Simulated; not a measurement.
# Al4N5: geometry relaxation (part 1 of 3)

The run: geometry relaxation of Al4N5 (slab, 18 atoms in the cell). Method and program: DFT PBE, scalar-relativistic, plane waves, PAW, PAW set soft_1, no spin polarisation.

The structure derives from an entry of the Crystallography Open Database. The input holds or restrains some coordinates. Forces given for the steps count only the free coordinates.

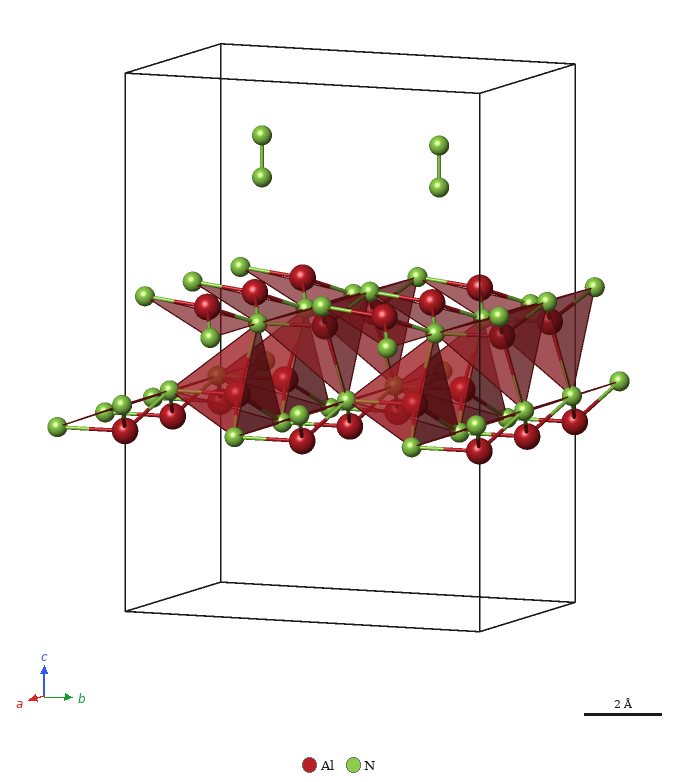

**Figure 1.** The starting structure (polyhedral view of the 1 × 2 repeat of the cell, with the vacuum cut short, seen slightly off an axis; polyhedra are completed across the faces of the cell). An atom can appear more than once, as a periodic image.

### The input
```yaml
crystal:
  lattice:
    - [6.2595366887, 0.0, 0.0]
    - [0.0, 5.0173032419, 0.0]
    - [0.0, 0.0, 20.1620320362]
  atoms:
    - { symbol: Al, position: [0.0, 0.998271495, 0.1983927013] }
    - { symbol: Al, position: [0.5, 0.998271495, 0.1983927013] }
    - { symbol: "N", position: [0.0, 0.616728505, 0.1983927013] }
    - { symbol: "N", position: [0.5, 0.616728505, 0.1983927013] }
    - { symbol: Al, position: [0.25, 0.498271495, 0.2432039732] }
    - { symbol: Al, position: [0.75, 0.498271495, 0.2432039732] }
    - { symbol: "N", position: [0.25, 0.116728505, 0.2432039732] }
    - { symbol: "N", position: [0.75, 0.116728505, 0.2432039732] }
    - { symbol: Al, position: [0.25, 0.9915197249, 0.3381855719] }
    - { symbol: Al, position: [0.75, 0.9915197249, 0.3381855719] }
    - { symbol: "N", position: [0.25, 0.6143669383, 0.3369672669] }
    - { symbol: "N", position: [0.75, 0.6143669383, 0.3369672669] }
    - { symbol: Al, position: [0.0, 0.4624332456, 0.3657061888] }
    - { symbol: Al, position: [0.5, 0.4624332456, 0.3657061888] }
    - { symbol: "N", position: [0.0, 0.1112303967, 0.3750629908] }
    - { symbol: "N", position: [0.5, 0.1112303967, 0.3750629908] }
    - { symbol: "N", position: [0.0833333333, 0.2778970633, 0.4970745021] }
    - { symbol: "N", position: [0.0833333333, 0.2778970633, 0.551632495] }
basis:
  ecutwfc: 420
kpoints:
  mp_grid: { grid: [5, 6, 1] }
hamiltonian:
  xc: pbe
  pseudopotentials: { kind: paw, paw: { folder: soft_1 } }
scf:
  occupations: { method: gaussian, width: 0.05 }
output:
  forces: true
  eigenvalues: true
  write_density: true
  write_potential: true
  elf: true
  volumetric_format: npy
relax:
  adjacent_minimum: "off"
  f_tol: 0.025
  max_steps: 16
  constraints:
    - { sites: [0, 1, 2, 3, 4, 5, 6, 7, 8, 9, 10, 11, 12, 13, 14, 15] }
    - { sites: [16, 17], fix: xy }
efield:
  axis: 3
  dipole_correction: true
  ramp_width: 0.04
```

Hardware: 2 threads of Intel Xeon (Granite Rapids), 32 GiB of memory available, shared host.

Launched with:
```bash
dft run input.yaml --threads 2 --pin off --max-ram 6144MiB --backend cpu --events-out ev --progress --plain --runs-dir out
```

### What the program printed
```
Engine: dft, x86_64-unknown-linux-gnu
Pseudopotentials: kind: paw
Pseudopotential: Al, paw, valence charge 3, recommended cutoff 420 eV (normal), [file]
Pseudopotential: N, paw, valence charge 5, recommended cutoff 420 eV (normal), [file]
Functional definition: PBE
  parameter kappa = 0.804
  parameter beta = 0.06672455060314922
  exchange = pbe_x(kappa = kappa, mu = beta*pi^2/3)
  correlation = pbe_c(beta = beta)
Crystal: 18 atoms, lattice volume = 633.209 Å³
Basis set: ecut = 420 eV, 12443 PW (Γ), exchange–correlation on 90×72×270 points (8 copies of the dense FFT grid, shifted against one another)
Bands: 55, of which v1, the nominal top of the filled ones, is band 37 counted from 1 (36 counted from 0)
Symmetry: 1 space group operations
Space group: P1 (ITA 1), of the structure as read, at distance tolerance 8.6e-5 Å
k-points: 16 of 30 (time reversal used)
Non-local potential: Al, projectors of the file, l = 0: 2, l = 1: 2, l = 2: 1
Non-local potential: N, projectors of the file, l = 0: 2, l = 1: 2, l = 2: 1
PAW form: soft (Blöchl's): semilocal exchange-correlation on the pseudo side does not see the compensation charge
PAW one-centre angular grid: Al, 110 points (default); XC on 64 Gauss nodes
PAW one-centre angular grid: N, 110 points (default); XC on 64 Gauss nodes
Initial density: superposition of atomic densities (neutral atoms: chi_scale 0, normalization atom)
Initial wavefunctions: pseudopotential atomic-orbital guess
Functional: x = pbe(κ = 0.804, μ = 0.2195149727645171), c = pbe(β = 0.06672455060314922)
SCF iter   1: F=—  HF=-8179.171425 eV  |F-HF|=—  |Δ(HF+E_count)|=         —  Δρ=1.00e-1  dr2=8.64e1  ethr=3.10e-3  p=-0.000 e·Å  D=-7.76e-7 V/Å  ΔV_dip=0.00 eV  dr2_dipole=6.54e-2  V_vac-E_F(+/−)=9.19/9.19 eV  ⟨swp⟩=8.6  Hψ=4874  notcnv=0  defer=63
efield: sawtooth ramp at fractional position 0.8550 (placed from the atoms, in the widest stretch of the axis that holds none; the zero of the levels goes with the place), width 0.0400; the density the first Hamiltonian is built on has a dipole p = -0.000 e·Å; the dipole correction subtracts the counter field D = -7.76e-7 V/Å, which shifts the + side's vacuum level by +0.00 eV against the − side's; the planar-averaged density in the ramp window peaks in size at 1.4e-6 e/Å³
preconditioner: auto → Resta (q_TF=auto, 1.908 Å⁻¹)  ε∞=1.9  [insulator: Δε(μ)=4.679 eV  Ē_g=13.262 eV  σ=0.050 eV  W_gap=1.00  n_scr=80 (ndim 8)  ℏωp=12.5 eV  f_vac=0.557  D(μ)=0.00/eV (n_scr^D=0)  ε∞_Penn≈1.9  vacuum switching on, ρ_ref=1.3e-2 e/Å³]
SCF iter   2: F=—  HF=-8155.097244 eV  |F-HF|=—  |Δ(HF+E_count)|=    2.41e1  Δρ=4.66e-2  dr2=8.51e0  ethr=3.10e-3  p=-0.208 e·Å  D=-5.94e-2 V/Å  ΔV_dip=1.20 eV  dr2_dipole=1.99e-1  V_vac-E_F(+/−)=5.42/4.22 eV  ⟨swp⟩=4.0  Hψ=2377  notcnv=0  defer=206
SCF iter   3: F=—  HF=-8153.159865 eV  |F-HF|=—  |Δ(HF+E_count)|=    1.94e0  Δρ=1.68e-2  dr2=1.66e0  ethr=3.10e-3  p=0.038 e·Å  D=1.10e-2 V/Å  ΔV_dip=-0.22 eV  dr2_dipole=2.32e-2  V_vac-E_F(+/−)=4.94/5.16 eV  ⟨swp⟩=3.3  Hψ=1667  notcnv=0  defer=197
SCF iter   4: F=—  HF=-8153.021398 eV  |F-HF|=—  |Δ(HF+E_count)|=   1.38e-1  Δρ=1.10e-2  dr2=1.29e0  ethr=2.24e-3  p=-0.192 e·Å  D=-5.49e-2 V/Å  ΔV_dip=1.11 eV  dr2_dipole=1.48e-1  V_vac-E_F(+/−)=4.91/3.80 eV  ⟨swp⟩=3.1  Hψ=1556  notcnv=0  defer=198
SCF iter   5: F=—  HF=-8152.772551 eV  |F-HF|=—  |Δ(HF+E_count)|=   2.49e-1  Δρ=2.07e-3  dr2=4.46e-2  ethr=1.74e-3  p=-0.040 e·Å  D=-1.15e-2 V/Å  ΔV_dip=0.23 eV  dr2_dipole=1.21e-3  V_vac-E_F(+/−)=4.34/4.11 eV  ⟨swp⟩=3.8  Hψ=1368  notcnv=0  defer=199
SCF iter   6: F=—  HF=-8152.766924 eV  |F-HF|=—  |Δ(HF+E_count)|=   5.63e-3  Δρ=1.22e-3  dr2=1.00e-2  ethr=6.03e-5  p=-0.021 e·Å  D=-6.09e-3 V/Å  ΔV_dip=0.12 eV  dr2_dipole=2.27e-5  V_vac-E_F(+/−)=4.36/4.23 eV  ⟨swp⟩=2.0  Hψ=1705  notcnv=0  defer=199
SCF iter   7: F=—  HF=-8152.766921 eV  |F-HF|=—  |Δ(HF+E_count)|=   2.96e-6  Δρ=3.90e-4  dr2=1.52e-3  ethr=1.36e-5  p=-0.027 e·Å  D=-7.80e-3 V/Å  ΔV_dip=0.16 eV  dr2_dipole=7.70e-6  V_vac-E_F(+/−)=4.40/4.24 eV  ⟨swp⟩=2.0  Hψ=1271  notcnv=0  defer=199
SCF iter   8: F=—  HF=-8152.766999 eV  |F-HF|=—  |Δ(HF+E_count)|=   7.83e-5  Δρ=2.05e-4  dr2=1.98e-4  ethr=2.05e-6  p=-0.028 e·Å  D=-8.06e-3 V/Å  ΔV_dip=0.16 eV  dr2_dipole=5.17e-9  V_vac-E_F(+/−)=4.38/4.22 eV  ⟨swp⟩=2.0  Hψ=1101  notcnv=0  defer=199
SCF iter   9: F=—  HF=-8152.767138 eV  |F-HF|=—  |Δ(HF+E_count)|=   1.39e-4  Δρ=7.66e-5  dr2=3.64e-5  ethr=2.68e-7  p=-0.028 e·Å  D=-8.09e-3 V/Å  ΔV_dip=0.16 eV  dr2_dipole=1.63e-7  V_vac-E_F(+/−)=4.38/4.21 eV  ⟨swp⟩=2.0  Hψ=1272  notcnv=0  defer=199
SCF iter  10: F=-8152.767147 eV  HF=-8152.767148 eV  |F-HF|=6.55e-7  |Δ(HF+E_count)|=   9.39e-6  Δρ=2.37e-5  dr2=3.50e-6  ethr=2.11e-8  p=-0.028 e·Å  D=-8.06e-3 V/Å  ΔV_dip=0.16 eV  dr2_dipole=2.23e-7  V_vac-E_F(+/−)=4.38/4.21 eV  ⟨swp⟩=36.8  Hψ=12005  notcnv=0
SCF 1 converged in 10 iterations: F = -8152.767147 eV  dr2 = 3.50e-6
  Residual-converged pass: ⟨swp⟩=1.0  Hψ=944  notcnv=0  max |occ|·‖R‖ = 7.0e-9 eV (tolerance 1.0e-8 eV)  dr2=3.50e-6  dr2_onsite=1.36e-7  max |Δocc| = 3.9e-97
  greatest PAW one-centre occupation: 0.860 electrons in one spin orbital (limit 2), on the N atom at site 16 (counted from 0), in its partial waves of l = 0
relax step   1: F+E_penalty+E_count = -8152.76714688 eV  Δ(F+E_penalty+E_count) = +0.000e0 eV  max|allowed force component| = 6.607e-1 eV/Å  Δτ_max = 0.0000 Å  (10 SCF iters, dr2 threshold 1.56e-5 eV, accepted)
Initial density: handed on by an earlier stage of this run
Initial wavefunctions: those handed on with the density
iter 1 solved again at ethr=7.14e-4 eV; its pass at ethr=3.10e-3 eV (dr2=5.28e-1 eV) is discarded
SCF iter   1: F=—  HF=-8152.918698 eV  |F-HF|=—  |Δ(HF+E_count)|=         —  Δρ=1.96e-2  dr2=5.50e-1  ethr=7.14e-4  p=-0.028 e·Å  D=-8.06e-3 V/Å  ΔV_dip=0.16 eV  dr2_dipole=1.74e-3  V_vac-E_F(+/−)=4.39/4.22 eV  ⟨swp⟩=1.0  Hψ=3404  notcnv=0  defer=135
efield: sawtooth ramp at fractional position 0.8550 (handed on by an earlier solve), width 0.0400; the density the first Hamiltonian is built on has a dipole p = -0.028 e·Å; the dipole correction subtracts the counter field D = -8.06e-3 V/Å, which shifts the + side's vacuum level by +0.16 eV against the − side's; the planar-averaged density in the ramp window peaks in size at 2.0e-6 e/Å³
preconditioner: auto → Resta (q_TF=auto, 1.908 Å⁻¹)  ε∞=2.4  [insulator: Δε(μ)=1.418 eV  Ē_g=10.518 eV  σ=0.050 eV  W_gap=1.00  n_scr=80 (ndim 8)  ℏωp=12.5 eV  f_vac=0.588  D(μ)=0.00/eV (n_scr^D=0)  ε∞_Penn≈2.4  vacuum switching on, ρ_ref=8.0e-3 e/Å³]
SCF iter   2: F=—  HF=-8152.908846 eV  |F-HF|=—  |Δ(HF+E_count)|=   9.85e-3  Δρ=9.79e-3  dr2=2.04e-1  ethr=7.14e-4  p=-0.068 e·Å  D=-1.95e-2 V/Å  ΔV_dip=0.39 eV  dr2_dipole=2.89e-3  V_vac-E_F(+/−)=4.61/4.21 eV  ⟨swp⟩=2.0  Hψ=1370  notcnv=0  defer=135
SCF iter   3: F=—  HF=-8152.906863 eV  |F-HF|=—  |Δ(HF+E_count)|=   1.98e-3  Δρ=5.79e-3  dr2=1.21e-1  ethr=2.75e-4  p=-0.011 e·Å  D=-3.19e-3 V/Å  ΔV_dip=0.06 eV  dr2_dipole=2.26e-3  V_vac-E_F(+/−)=4.29/4.23 eV  ⟨swp⟩=2.8  Hψ=1388  notcnv=0  defer=167
SCF iter   4: F=—  HF=-8152.888422 eV  |F-HF|=—  |Δ(HF+E_count)|=   1.84e-2  Δρ=4.01e-4  dr2=3.73e-4  ethr=1.64e-4  p=-0.032 e·Å  D=-9.11e-3 V/Å  ΔV_dip=0.18 eV  dr2_dipole=7.05e-6  V_vac-E_F(+/−)=4.40/4.22 eV  ⟨swp⟩=2.0  Hψ=1709  notcnv=0  defer=187
SCF iter   5: F=—  HF=-8152.888970 eV  |F-HF|=—  |Δ(HF+E_count)|=   5.48e-4  Δρ=1.41e-4  dr2=1.59e-4  ethr=5.04e-7  p=-0.029 e·Å  D=-8.17e-3 V/Å  ΔV_dip=0.16 eV  dr2_dipole=1.45e-5  V_vac-E_F(+/−)=4.39/4.22 eV  ⟨swp⟩=2.0  Hψ=1277  notcnv=0  defer=187
SCF iter   6: F=-8152.888936 eV  HF=-8152.888954 eV  |F-HF|=1.71e-5  |Δ(HF+E_count)|=   1.67e-5  Δρ=5.75e-5  dr2=2.28e-5  ethr=3.69e-8  p=-0.030 e·Å  D=-8.59e-3 V/Å  ΔV_dip=0.17 eV  dr2_dipole=1.44e-6  V_vac-E_F(+/−)=4.39/4.22 eV  ⟨swp⟩=23.6  Hψ=9431  notcnv=0
SCF 2 converged in 6 iterations: F = -8152.888936 eV  dr2 = 2.28e-5
relax step   2: F+E_penalty+E_count = -8152.88893642 eV  Δ(F+E_penalty+E_count) = -1.218e-1 eV  max|allowed force component| = 3.242e-1 eV/Å  Δτ_max = 0.1954 Å  (6 SCF iters, dr2 threshold 2.73e-5 eV, accepted)
[... from here on the SCF iterations and repeated set-up lines of each step are left out, up to the last step ...]
SCF 3 converged in 7 iterations: F = -8152.963116 eV  dr2 = 1.30e-6
relax step   3: F+E_penalty+E_count = -8152.96311613 eV  Δ(F+E_penalty+E_count) = -7.418e-2 eV  max|allowed force component| = 3.979e-1 eV/Å  Δτ_max = 0.1950 Å  (7 SCF iters, dr2 threshold 6.57e-6 eV, accepted)
SCF 4 converged in 6 iterations: F = -8153.007128 eV  dr2 = 1.57e-5
relax step   4: F+E_penalty+E_count = -8153.00712787 eV  Δ(F+E_penalty+E_count) = -4.401e-2 eV  max|allowed force component| = 3.748e-1 eV/Å  Δτ_max = 0.1950 Å  (6 SCF iters, dr2 threshold 3.81e-5 eV, accepted)
SCF 5 converged in 6 iterations: F = -8153.032481 eV  dr2 = 1.48e-5
relax step   5: F+E_penalty+E_count = -8153.03248056 eV  Δ(F+E_penalty+E_count) = -2.535e-2 eV  max|allowed force component| = 2.735e-1 eV/Å  Δτ_max = 0.1949 Å  (6 SCF iters, dr2 threshold 1.00e-4 eV, accepted)
SCF 6 converged in 6 iterations: F = -8153.046509 eV  dr2 = 1.49e-5
relax step   6: F+E_penalty+E_count = -8153.04650922 eV  Δ(F+E_penalty+E_count) = -1.403e-2 eV  max|allowed force component| = 1.376e-1 eV/Å  Δτ_max = 0.1949 Å  (6 SCF iters, dr2 threshold 3.98e-5 eV, accepted)
SCF 7 converged in 8 iterations: F = -8153.053831 eV  dr2 = 1.67e-7
relax step   7: F+E_penalty+E_count = -8153.05383130 eV  Δ(F+E_penalty+E_count) = -7.322e-3 eV  max|allowed force component| = 1.473e-2 eV/Å  Δτ_max = 0.1950 Å  (8 SCF iters, dr2 threshold 4.79e-6 eV, accepted)
SCF 8 converged in 3 iterations: F = -8153.053831 eV  dr2 = 2.15e-8
relax step   8: F+E_penalty+E_count = -8153.05383135 eV  Δ(F+E_penalty+E_count) = -4.344e-8 eV  max|allowed force component| = 1.468e-2 eV/Å  Δτ_max = 0.0000 Å  (3 SCF iters, accepted)
SCF 9 converged in 11 iterations: F = -8153.057256 eV  dr2 = 2.53e-10
relax step   9: F+E_penalty+E_count = -8153.05725577 eV  Δ(F+E_penalty+E_count) = -3.424e-3 eV  max|allowed force component| = 8.360e-2 eV/Å  Δτ_max = 0.1950 Å  (11 SCF iters, accepted)
SCF 10 converged in 7 iterations: F = -8153.058334 eV  dr2 = 5.45e-7
relax step  10: F+E_penalty+E_count = -8153.05833384 eV  Δ(F+E_penalty+E_count) = -1.078e-3 eV  max|allowed force component| = 9.020e-2 eV/Å  Δτ_max = 0.1423 Å  (7 SCF iters, dr2 threshold 6.94e-6 eV, accepted)
SCF 11 converged in 8 iterations: F = -8153.058691 eV  dr2 = 5.98e-8
relax step  11: F+E_penalty+E_count = -8153.05869059 eV  Δ(F+E_penalty+E_count) = -3.568e-4 eV  max|allowed force component| = 1.222e-2 eV/Å  Δτ_max = 0.1127 Å  (8 SCF iters, dr2 threshold 8.14e-6 eV, accepted)
SCF 12 converged in 3 iterations: F = -8153.058691 eV  dr2 = 9.90e-9
relax step  12: F+E_penalty+E_count = -8153.05869061 eV  Δ(F+E_penalty+E_count) = -1.946e-8 eV  max|allowed force component| = 1.211e-2 eV/Å  Δτ_max = 0.0000 Å  (3 SCF iters, accepted)
SCF iter   1: F=—  HF=-8153.061952 eV  |F-HF|=—  |Δ(HF+E_count)|=         —  Δρ=5.61e-3  dr2=4.22e-2  ethr=5.30e-4  p=-0.048 e·Å  D=-1.37e-2 V/Å  ΔV_dip=0.28 eV  dr2_dipole=1.04e-4  V_vac-E_F(+/−)=4.51/4.24 eV  ⟨swp⟩=3.1  Hψ=1890  notcnv=0  defer=186
efield: sawtooth ramp at fractional position 0.8550 (handed on by an earlier solve), width 0.0400; the density the first Hamiltonian is built on has a dipole p = -0.048 e·Å; the dipole correction subtracts the counter field D = -1.37e-2 V/Å, which shifts the + side's vacuum level by +0.28 eV against the − side's; the planar-averaged density in the ramp window peaks in size at 1.8e-6 e/Å³
preconditioner: auto → Resta (q_TF=auto, 1.908 Å⁻¹)  ε∞=2.4  [insulator: Δε(μ)=1.386 eV  Ē_g=10.487 eV  σ=0.050 eV  W_gap=1.00  n_scr=80 (ndim 8)  ℏωp=12.5 eV  f_vac=0.581  D(μ)=0.00/eV (n_scr^D=0)  ε∞_Penn≈2.4  vacuum switching on, ρ_ref=8.0e-3 e/Å³]
SCF iter   2: F=—  HF=-8153.059527 eV  |F-HF|=—  |Δ(HF+E_count)|=   2.43e-3  Δρ=2.76e-3  dr2=1.47e-2  ethr=5.70e-5  p=-0.060 e·Å  D=-1.71e-2 V/Å  ΔV_dip=0.34 eV  dr2_dipole=2.39e-4  V_vac-E_F(+/−)=4.58/4.23 eV  ⟨swp⟩=2.0  Hψ=1689  notcnv=0  defer=190
SCF iter   3: F=—  HF=-8153.059389 eV  |F-HF|=—  |Δ(HF+E_count)|=   1.39e-4  Δρ=1.57e-3  dr2=8.12e-3  ethr=1.99e-5  p=-0.043 e·Å  D=-1.21e-2 V/Å  ΔV_dip=0.24 eV  dr2_dipole=1.90e-4  V_vac-E_F(+/−)=4.49/4.24 eV  ⟨swp⟩=2.0  Hψ=1347  notcnv=0  defer=190
SCF iter   4: F=—  HF=-8153.058283 eV  |F-HF|=—  |Δ(HF+E_count)|=   1.11e-3  Δρ=1.17e-4  dr2=3.06e-5  ethr=1.10e-5  p=-0.049 e·Å  D=-1.40e-2 V/Å  ΔV_dip=0.28 eV  dr2_dipole=1.29e-6  V_vac-E_F(+/−)=4.52/4.24 eV  ⟨swp⟩=2.0  Hψ=930  notcnv=0  defer=190
SCF iter   5: F=—  HF=-8153.058738 eV  |F-HF|=—  |Δ(HF+E_count)|=   4.55e-4  Δρ=5.27e-5  dr2=2.40e-5  ethr=4.14e-8  p=-0.048 e·Å  D=-1.36e-2 V/Å  ΔV_dip=0.28 eV  dr2_dipole=1.97e-6  V_vac-E_F(+/−)=4.51/4.24 eV  ⟨swp⟩=2.0  Hψ=1197  notcnv=0  defer=190
SCF iter   6: F=—  HF=-8153.058734 eV  |F-HF|=—  |Δ(HF+E_count)|=   3.54e-6  Δρ=1.14e-5  dr2=7.73e-7  ethr=3.24e-8  p=-0.048 e·Å  D=-1.37e-2 V/Å  ΔV_dip=0.28 eV  dr2_dipole=3.65e-9  V_vac-E_F(+/−)=4.51/4.24 eV  ⟨swp⟩=2.0  Hψ=958  notcnv=0  defer=190
SCF iter   7: F=-8153.058734 eV  HF=-8153.058734 eV  |F-HF|=7.41e-9  |Δ(HF+E_count)|=   8.54e-8  Δρ=3.67e-6  dr2=5.83e-8  ethr=1.35e-10  p=-0.048 e·Å  D=-1.37e-2 V/Å  ΔV_dip=0.28 eV  dr2_dipole=7.80e-10  V_vac-E_F(+/−)=4.51/4.24 eV  ⟨swp⟩=22.1  Hψ=7931  notcnv=0
SCF 13 converged in 7 iterations: F = -8153.058734 eV  dr2 = 5.83e-8
relax step  13: F+E_penalty+E_count = -8153.05873401 eV  Δ(F+E_penalty+E_count) = -4.340e-5 eV  max|allowed force component| = 3.989e-4 eV/Å  Δτ_max = 0.0506 Å  (7 SCF iters, accepted)
```

Time and hardware: the PBE relaxation behind this (18 atoms in its input) took 3.5 min of wall time on 2 threads of Intel Xeon 6975P-C (Granite Rapids). The machine was shared with other jobs. The program was a development build.
